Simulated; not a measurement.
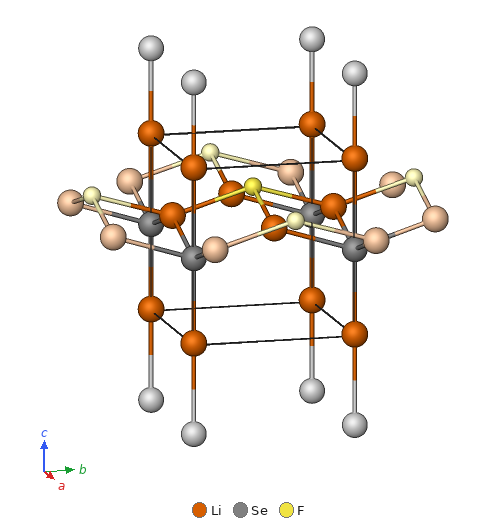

An orthographic ball-and-stick view of the structure, slightly off an axis. Atoms at the boundary of the conventional unit cell (the box) are drawn once for each face, edge or corner they touch. Atoms just outside the outline that bond to atoms inside are added, in fainter colours. Cell: a = 4.54 Å, b = 4.54 Å, c = 4.90 Å, α = 90.00°, β = 90.00°, γ = 90.00°.

The structure was taken from a structure type filled with these elements by a generator (whether the compound takes this form wasn't checked). Earlier steps of the study may have refined or changed the cell and positions. It went into a calculation with the program.

Q: What structure is drawn here?

A: It has the composition Li3SeF. Its lattice is primitive tetragonal, its space group P4mm (No. 99). Content of the cell: 3 Li, 1 Se, 1 F (Z = 1). By the bonds in the drawing, the coordination numbers are Li 2 to 4 (mean 3.3), Se 6 and F 4.

Method: DFT PBE, scalar-relativistic, plane waves, PAW; a kinetic-energy cutoff of 420 eV, k-grid 6×6×6, Gaussian smearing of 0.02 eV, no spin polarisation.

Q: Metal or not?

A: An insulator at this level, with a gap of 3.31 eV, indirect.

Q: What does a Bader analysis give?

A: Li +0.88 e; Se -1.68 e; F -0.95 e.

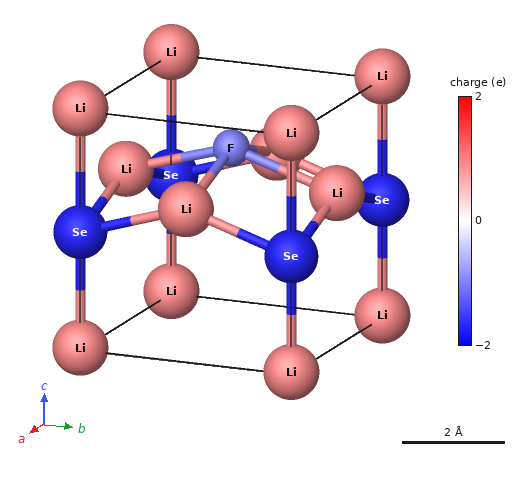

The atoms coloured by those charges. The run's cell of 5 atoms is drawn.

Q: Does this geometry sit at a stationary point of the energy?

A: Yes. The largest force is 0.01 eV/Å. The pressure is 0.0 GPa, close to zero.

The PBE single point behind this (5 atoms in its input) took 66 s of wall time on one thread of Arm Neoverse V2, with a peak memory of 0.52 GiB. Launch command: `dft run input.yaml --threads 1 --pin off --max-ram 2048MiB --backend cpu --events-out ev --progress --plain --runs-dir out`. The host was shared with other jobs. The program was a development build.
